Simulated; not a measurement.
# H_i (bond centre, by N) in GaN (F-43m): charge-transition levels and formation energies

Charge states of H_i (bond centre, by N) in GaN (F-43m), set against the band edges. Model: a cell of 54 host atoms with 1 H put in.

Program: an electronic-structure code. Level of theory: place-levels on r2SCAN runs: charge-transition levels and formation energies with image-charge correction and potential alignment at the atomic sites; PAW set soft_1. Results are calculated unless marked as measured.

### 1. Set-up

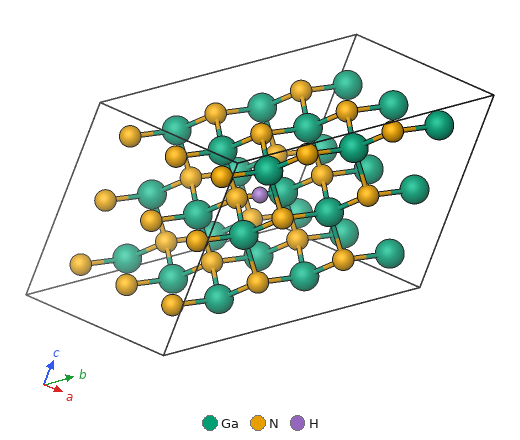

Start, viewed slightly off an axis; gallium teal, nitrogen orange, hydrogen purple.

The cell holds 55 atoms: 27 Ga, 27 N and 1 H. Its edges and angles: a = 9.542 Å, b = 9.542 Å, c = 9.542 Å, α = 60.0°, β = 60.0°, γ = 60.0°. It derives from GaN (space group F-43m). Nearest the centre at fractional (0.375, 0.542, 0.375): H55 at 0.00 Å, Ga33 at 0.97 Å, N28 at 0.97 Å, N34 at 2.45 Å, N16 at 2.45 Å, N32 at 2.45 Å, Ga45 at 2.45 Å, Ga29 at 2.45 Å.

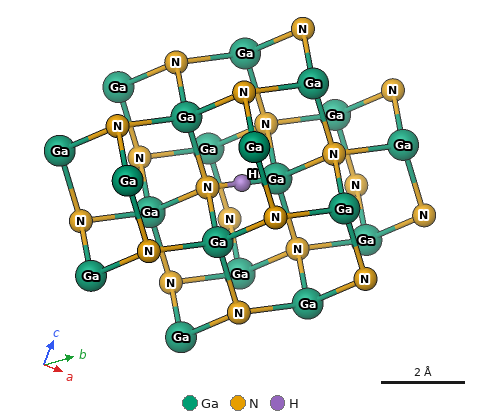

The atoms within 5 Å of the centre.

Coordinates:

```xyz
55
Lattice="0.0000 6.7473 6.7473 6.7473 0.0000 6.7473 6.7473 6.7473 0.0000" Properties=species:S:1:pos:R:3 pbc="T T T"
Ga    0.0000    0.0000    0.0000
N     1.1245    1.1245    1.1245
Ga    2.2491    2.2491    0.0000
N     3.3736    3.3736    1.1245
Ga    4.4982    4.4982    0.0000
N     5.6227    5.6227    1.1245
Ga    2.2491    0.0000    2.2491
N     3.3736    1.1245    3.3736
Ga    4.4982    2.2491    2.2491
N     5.6227    3.3736    3.3736
Ga    6.7473    4.4982    2.2491
N     7.8718    5.6227    3.3736
Ga    4.4982    0.0000    4.4982
N     5.6227    1.1245    5.6227
Ga    6.7473    2.2491    4.4982
N     7.8718    3.3736    5.6227
Ga    8.9964    4.4982    4.4982
N    10.1209    5.6227    5.6227
Ga    0.0000    2.2491    2.2491
N     1.1245    3.3736    3.3736
Ga    2.2491    4.4982    2.2491
N     3.3736    5.6227    3.3736
Ga    4.4982    6.7473    2.2491
N     5.6227    7.8718    3.3736
Ga    2.2491    2.2491    4.4982
N     3.3736    3.3736    5.6227
Ga    4.4982    4.4982    4.4982
N     5.6227    5.6227    5.6227
Ga    6.7473    6.7473    4.4982
N     7.8718    7.8718    5.6227
Ga    4.4982    2.2491    6.7473
N     5.6227    3.3736    7.8718
Ga    6.7473    4.4982    6.7473
N     7.8718    5.6227    7.8718
Ga    8.9964    6.7473    6.7473
N    10.1209    7.8718    7.8718
Ga    0.0000    4.4982    4.4982
N     1.1245    5.6227    5.6227
Ga    2.2491    6.7473    4.4982
N     3.3736    7.8718    5.6227
Ga    4.4982    8.9964    4.4982
N     5.6227   10.1209    5.6227
Ga    2.2491    4.4982    6.7473
N     3.3736    5.6227    7.8718
Ga    4.4982    6.7473    6.7473
N     5.6227    7.8718    7.8718
Ga    6.7473    8.9964    6.7473
N     7.8718   10.1209    7.8718
Ga    4.4982    4.4982    8.9964
N     5.6227    5.6227   10.1209
Ga    6.7473    6.7473    8.9964
N     7.8718    7.8718   10.1209
Ga    8.9964    8.9964    8.9964
N    10.1209   10.1209   10.1209
H     6.1850    5.0605    6.1850
```

Known beforehand: the electronic dielectric constant, 6.00, and the static one, 10.56, computed on the host (DFPT, PBEsol, on the r2SCAN cell), and a cell off the functional's own equilibrium shifts the ionic part.

The cell's shortest repeat is 9.5 Å.

### 2. What was run first

Levels follow from differences of total energies between charge states, each relaxed by itself.

Each atom starts 0.05 Å or so off its site in a random direction: a symmetric start keeps its symmetry, and would miss off-centre moves and Jahn–Teller distortions. Forces are taken on a 2×2×2 shifted mesh. The cell holds 1 electron more than the neutral one, with a uniform background that keeps it neutral on the whole.

The sampling was tested on the host first: at the k-points planned (1x1x1 shifted 0.25 0.25 0.25) its energy lies 0.067 eV an atom from the dense-mesh value, so the final energies take a denser sampling.

One of the inputs; charge, spin and start change from state to state.

The input, qm1.relax/input.yaml:

```yaml
crystal:
  lattice:
    - [0.0, 2.24909694, 2.24909694]
    - [2.24909694, 0.0, 2.24909694]
    - [2.24909694, 2.24909694, 0.0]
  atoms:
    - { symbol: Ga, position: [0.0, 0.0, 0.0] }
    - { symbol: "N", position: [0.25, 0.25, 0.25] }
  supercell: [3, 3, 3]
  defects: [{ interstitial: { symbol: H, position: [0.375, 0.541667, 0.375] } }]
total_charge: -1
basis:
  ecutwfc: 500
  xc_grid: 2
hamiltonian:
  xc: r2scan
  pseudopotentials: { kind: paw, paw: { folder: soft_1 } }
kpoints:
  mp_grid: { grid: [2, 2, 2], shift: [0.5, 0.5, 0.5] }
scf:
  occupations: { method: fixed }
  max_iter: 60
output:
  forces: true
  charged_corrections: { epsilon: 6.0, static_epsilon: 10.56 }
relax:
  f_tol: 0.02
  max_steps: 80
  random_displacement: { amplitude: 0.05, seed: 4795 }
checkpoint:
  write: "../qm1.relax.run"
  compress: false
  write_wavefunctions: true
  write_every: 100000
```

Launch:

```
> dft run input.yaml --threads 4 --pin off --max-ram 15073MiB --backend cpu --events-out ev --progress --plain --runs-dir out
```

The run of this state that the levels use, under r2SCAN:

The input, qm1.point/input.yaml:

```yaml
crystal:
  checkpoint: "../qm1.relax.run"
  host: checkpoint
total_charge: -1
basis:
  ecutwfc: 500
  xc_grid: 2
hamiltonian:
  xc: r2scan
  pseudopotentials: { kind: paw, paw: { folder: soft_1 } }
kpoints:
  mp_grid: { grid: [2, 2, 2], shift: [0.5, 0.5, 0.5] }
scf:
  occupations: { method: fixed }
  max_iter: 60
output:
  forces: true
  eigenvalues: true
  charged_corrections:
    epsilon: 6.0
    static_epsilon: 10.56
    defect_position: [0.375, 0.541667, 0.375]
  eigenstates: { localisation: true }
  populations: true
  band_densities: [{ bands: [v1, v1] }, { bands: [c1, c1] }]
  write_density: true
  write_potential: true
  volumetric_format: npy
checkpoint:
  read: "../qm1.relax.run"
  write: "../qm1.point.run"
  compress: false
  write_wavefunctions: false
  write_every: 100000
```

Relaxations under r2SCAN at a 2×2×2 shifted mesh; times on 4 threads of Arm Neoverse V2, shared host:

```
charge  moment (μB)  occupations    outcome  steps  largest displacement against the far atoms (Å)     time
    −1            0        fixed  converged      9                                            0.60  7.8 min
     0            1        fixed  converged      7                                            0.48   17 min
    +1            0        fixed  converged     15                                            1.26   12 min
    −1            2        fixed  converged     12                                            0.55   29 min
```

Single points under r2SCAN at a 2×2×2 shifted mesh; times on 4 threads of Arm Neoverse V2, shared host:

```
charge  moment (μB)  occupations    outcome     time
    −1            0        fixed  converged     55 s
     0            1        fixed  converged  1.9 min
    +1            0        fixed  converged     53 s
    −1            2        fixed  converged  1.9 min
```

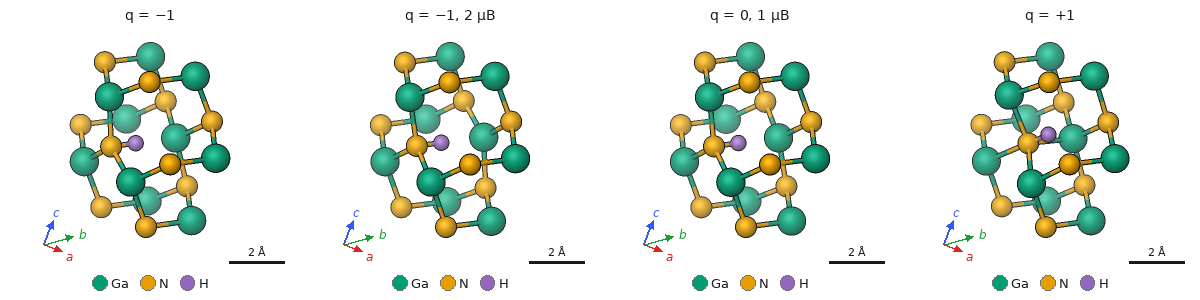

The structures near the centre after relaxation with r2SCAN, by charge.

Distances (Å) from H55 to the nearest atoms after relaxation with r2SCAN:

```
charge  moment (μB)      1.       2.       3.       4.       5.      6.
    −1            0  N 1.05  Ga 1.71  Ga 2.23  Ga 2.23  Ga 2.23  N 2.93
    −1            2  N 1.05  Ga 1.82  Ga 2.35  Ga 2.35  Ga 2.35  N 2.76
     0            1  N 1.04  Ga 1.72  Ga 2.29  Ga 2.30  Ga 2.30  N 2.83
    +1            0  N 1.03  Ga 2.06  Ga 2.06  Ga 2.06   N 2.31  N 2.32
```

### 3. Placing the levels, r2SCAN

A charged cell interacts with its images and the background, and its potential has another zero than the host's. place-levels removes the first by a point-charge model, screened by the static dielectric constant since the ions have relaxed around the charge, and the second by comparing potentials at atoms far from the defect.

The host is a run of the defect-free crystal in the same cutoffs, grids and k-points, so that basis and sampling errors cancel in part in the differences. The host is run in a cell of 2 atoms on a matching mesh. Its band edges are searched through the zone by a band path, so the gap is smaller than, or equal to, that on the mesh. Chemical potentials are energies per atom of H (H2 molecule), run with the same functional and cutoff.

The input, levels.point.yaml:

```yaml
host:
  run: host.point.run
states: [qm1.point.run, q0_M1.point.run, qp1.point.run, qm1_M2.point.run]
geometry_from:
  qm1.point.run: qm1.relax.run
  q0_M1.point.run: q0_M1.relax.run
  qp1.point.run: qp1.relax.run
  qm1_M2.point.run: qm1_M2.relax.run
  host.point.run: host.relax.run
chemical_potentials:
  H:
    energy: -15.945394
    dataset: "<sha256 of the dataset>"
epsilon: 6.0
static_epsilon: 10.56
vertical:
  - { from: qm1.point.run, to: qm1.point_neutral.run }
  - { from: qp1.point.run, to: qp1.point_neutral.run }
  - { from: qm1_M2.point.run, to: qm1_M2.point_neutral.run }
```

Launch:

```
> dft place-levels levels.point.yaml -- --threads 4 --pin off --max-ram 15073MiB
```

Numbers of over 12 decimals in the logs are rounded to 6 here.

What it wrote:

```text
[... repeated set-up lines and file paths are left out, and long positions are rounded to six places ...]
(+1/0) 2.674 eV above the valence edge (+3.078 eV without the band-filling correction), in the conduction band; not on the lower envelope
(0/-1) 2.168 eV above the valence edge (+3.563 eV without the band-filling correction), 0.000 eV under the conduction edge; not on the lower envelope
(+1/-1) 2.421 eV above the valence edge (+3.321 eV without the band-filling correction), in the conduction band: charges between them are lowest nowhere
formation energy of charge +1: +0.120 eV with the Fermi level at the valence edge
formation energy of charge 0: +2.794 eV with the Fermi level at the valence edge
formation energy of charge -1: +4.963 eV with the Fermi level at the valence edge
vertical -1 to 0: no energy, since no alignment is typed
  the change from vertical[0].from (qm1.point.run) to vertical[0].to (qm1.point_neutral.run): by its potential at epsilon 6 it stands at 0.375 0.604 0.375, with an rms radius of about 2.8 Å (1.5 1.8 1.5 Å across the planes of the cell's vectors); [...]
vertical +1 to 0: no energy, since no alignment is typed
  the change from vertical[1].from (qp1.point.run) to vertical[1].to (qp1.point_neutral.run): by its potential at epsilon 6 it stands at 0.359 0.361 0.359, with an rms radius of about 4.5 Å (2.6 2.6 2.6 Å across the planes of the cell's vectors); [...]
vertical -1 to 0: no energy, since no alignment is typed
  the change from vertical[2].from (qm1_M2.point.run) to vertical[2].to (qm1_M2.point_neutral.run): by its potential at epsilon 6 it stands at 0.369 0.669 0.370, with an rms radius of about 2.2 Å (1.1 1.5 1.1 Å across the planes of the cell's vectors); [...]
[...]
charge -1: states[3] (qm1_M2.point.run) stands 0.123 eV higher, with a moment of 2.00 μB against 0.00
  of states[2] (qp1.point.run): it parts from the run at its places by a charge that spreads by about 2.6 Å along one vector (1.3 Å or more is wide), by its potential at epsilon 6, taken for that of held ions (one typed too small widens it), where the cell [...]
  of states[1] (q0_M1.point.run): a band-filling correction moves a carrier to the host's band edge, which changes its energy by -0.404 eV; its displacements don't fall off away from the defect: farther atoms stand 0.018 Å off the host's places. [...]
  of states[0] (qm1.point.run): it parts from the run at its places by a charge that spreads by about 1.8 Å along one vector (1.3 Å or more is wide), by its potential at epsilon 6, taken for that of held ions (one typed too small widens it), where the cell [...]
  of states[3] (qm1_M2.point.run): it parts from the run at its places by a charge that spreads by about 1.5 Å along one vector (1.3 Å or more is wide), by its potential at epsilon 6, taken for that of held ions (one typed too small widens it), where the cell [...]
  of vertical[0].from (qm1.point.run): its displacements don't fall off away from the defect: farther atoms stand 0.021 Å off the host's places. [...]
  of vertical[0].to (qm1.point_neutral.run): its displacements don't fall off away from the defect: farther atoms stand 0.021 Å off the host's places. [...]
  of vertical[1].from (qp1.point.run): its displacements don't fall off away from the defect: farther atoms stand 0.012 Å off the host's places. [...]
  of vertical[1].to (qp1.point_neutral.run): its displacements don't fall off away from the defect: farther atoms stand 0.012 Å off the host's places. [...]
  of vertical[2].from (qm1_M2.point.run): its displacements don't fall off away from the defect: farther atoms stand 0.014 Å off the host's places. [...]
  of vertical[2].to (qm1_M2.point_neutral.run): its displacements don't fall off away from the defect: farther atoms stand 0.014 Å off the host's places. [...]
```

Wall time 0.37 s (4 threads of Arm Neoverse V2, shared host).

Levels between the charges placed, in eV above the valence top:

```
        gap (eV)  (+1/0)  (0/−1)
r2SCAN      2.17    2.67    2.17
```

Corrections by state:

```
charge  moment (μB)  image terms and alignment (eV)  band filling (eV)  ε used  over the lowest of its charge, as the program ranks them, band filling apart (eV)
    +1          0.0                           0.262                  -   10.56                                                                              0.000
     0          1.0                           0.000             -0.404       -                                                                              0.000
    −1          0.0                           0.172             -1.799   10.56                                                                              0.000
    −1          2.0                           0.122                  -   10.56                                                                              0.123
```

The charged structures listed were also run neutral, and place-levels reads from each pair, by the potential or the spins, how wide the charge is by which they differ; that can be the carrier of either run.

```
charge  rms radius (Å)  spread where it is widest against the cell (Å)  wide from (Å)  reading
    +1             4.5                                            2.59           1.35     wide
    −1             2.8                                            1.78           1.35     wide
```

The neutral runs of these pairs need not share the spin of the lowest neutral state, and very wide values only mean spread over the cell.

From the program's caveats on the states, each cut to its opening words:

- charge +1: it parts from the run at its places by a charge that spreads by about 2.6 Å along one vector (1.3 Å or more is wide), by its potential at epsilon 6, taken for [...]
- charge +1: the far atoms show a dipole or second moment of the defect's charge, for which the correction takes or leaves out 0.053 eV: further moments aren't read, and [...]
- charge +1: its displacements don't fall off away from the defect: farther atoms stand 0.012 Å off the host's places
- charge 0 (1 μB): a band-filling correction moves a carrier to the host's band edge, which changes its energy by -0.404 eV
- charge 0 (1 μB): its displacements don't fall off away from the defect: farther atoms stand 0.018 Å off the host's places
- charge 0 (1 μB), −1 (2 μB): flagged: stability check not made
- charge −1: it parts from the run at its places by a charge that spreads by about 1.8 Å along one vector (1.3 Å or more is wide), by its potential at epsilon 6, taken for [...]
- charge −1: a band-filling correction moves a carrier to the host's band edge, which changes its energy by -1.799 eV
- charge −1: the far atoms show a dipole or second moment of the defect's charge, for which the correction takes or leaves out 0.088 eV: further moments aren't read, and [...]
- charge −1: its displacements don't fall off away from the defect: farther atoms stand 0.021 Å off the host's places
- charge −1 (2 μB): it parts from the run at its places by a charge that spreads by about 1.5 Å along one vector (1.3 Å or more is wide), by its potential at epsilon 6, taken for [...]
- charge −1 (2 μB): its alignment with the host at atomic sites is doubtful: the mean over the far sites moves by +0.0633 eV from their farther parts to their nearer, more than [...]
- charge −1 (2 μB): the far atoms show a dipole or second moment of the defect's charge, for which the correction takes or leaves out 0.069 eV: further moments aren't read, and [...]
- charge −1 (2 μB): its displacements don't fall off away from the defect: farther atoms stand 0.014 Å off the host's places

The host's formation energy from the elements is -0.646 eV per atom; it sets how far the chemical potentials can move.

Limit set by the element alone; other compounds of these elements are not counted. Chemical potentials from the elements' reference states: Ga 0.00 eV, N -1.29 eV, H 0.00 eV. Formation energies (Ga-rich), with the Fermi level at the valence top and at the conduction bottom (gap 2.17 eV):

```
charge  at valence top (eV)  at conduction bottom (eV)  correction included (eV)
    +1                 0.12                       2.29                      0.26
     0                 2.79                       2.79                     -0.40
    −1                 4.96                       2.79                     -1.63
```

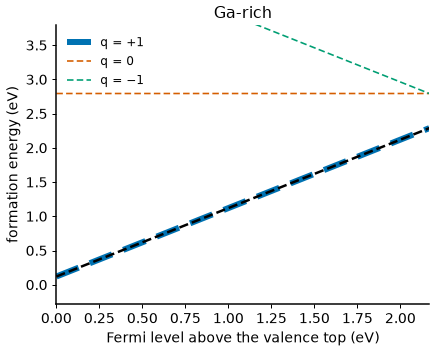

Formation energy against Fermi level; the thick line follows the lowest charge state.

Limit set by the element alone; other compounds of these elements are not counted. Chemical potentials from the elements' reference states: N 0.00 eV, Ga -1.29 eV, H 0.00 eV. Formation energy by charge state (N-rich; gap 2.17 eV):

```
charge  at valence top (eV)  at conduction bottom (eV)  correction included (eV)
    +1                 0.12                       2.29                      0.26
     0                 2.79                       2.79                     -0.40
    −1                 4.96                       2.79                     -1.63
```

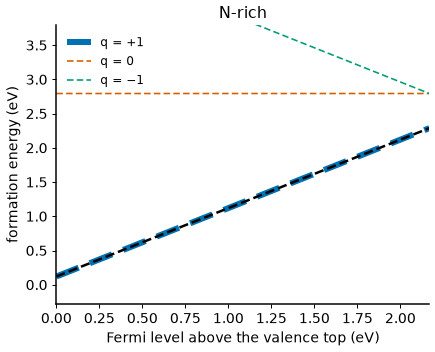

Formation energy against Fermi level; the thick line follows the lowest charge state.

Charge transition levels, in eV, zero at the valence-band top of the host:

```
                         conduction bottom  valence top
H_i (bond centre, by N)               2.17         0.00
```

```
                           level  energy (eV)
H_i (bond centre, by N)  (+1/−1)         2.42
```

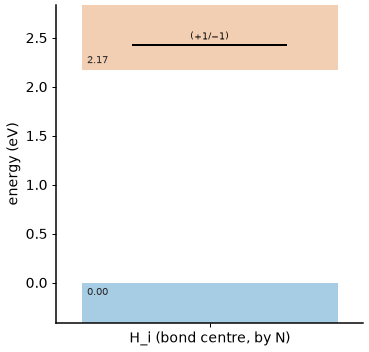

Charge transition levels. Shaded: valence and conduction bands.

### 4. What came out

```
gap of the host                                                          : 2.17 eV (r2SCAN)
level (plus 1/0)                                                         : 2.67 eV above the valence top, past the conduction bottom, not a change between lowest states (3.08 eV above the valence top without the band-filling term)
level (0/minus 1)                                                        : 2.17 eV above the valence top, at the conduction bottom, not a change between lowest states (3.56 eV above the valence top without the band-filling term)
lowest of the charges placed, just above the valence top (0.02 eV)       : +1
lowest of the charges placed, just below the conduction bottom (0.02 eV) : +1
lowest formation energy at mid-gap of the charges run, Ga-rich           : 1.20 eV
lowest formation energy at mid-gap of the charges run, N-rich            : 1.20 eV
```

**Reading.** Of the charges placed (−1, 0 and +1), +1 is the lowest from 0.02 eV above the valence top to 0.02 eV below the conduction bottom, a gap of 2.17 eV. Charges above +1 were not placed, so these runs say nothing of levels that involve them. States placed: +1 at 0 μB; 0 at 1 μB; −1 at 0 μB and 2 μB. Other spin states or structures, where not listed, weren't placed. The program finds carriers beyond a band edge of the host and adds a band-filling term at charge −1 (-1.80 eV) and 0 (-0.40 eV); steps to such a charge show no bound level, and a defect level inside a band would be read the same way. At charge +1 the atom put in ends up to 1.2 Å from its starting place, so the name tells the start alone and the levels can join different sites. H is taken at its element; compounds, which aren't counted here, bound the chemical potentials and would shift these formation energies. The program doubts the alignment of potentials for at least one state, a sign that the cell is small. Limits: r2SCAN makes the gap too small and tends to spread out bound carriers; where a gas molecule sets a chemical potential or the host's formation energy, its binding is uncorrected.

[Logs are printed without paths, hosts, clocks, repeated set-up lines and the standing remarks that a program may print on its own settings, such as how far it seeks lower states.]

[Hosts, paths, dates, database ids (printed as entryN), source tags and the programs' standing remarks are cut or masked in the printed files.]

[Where a table of states has a column of steps, it counts the stored structures, which are thinned; the runs took as many ionic steps or more.]

[A defect's name tells the site on which it was built; relaxed atoms can leave that site.]

[For some hosts the program warned that the k-mesh of the response run may be too coarse for force constants and the static dielectric constant; such warnings are not shown here.]
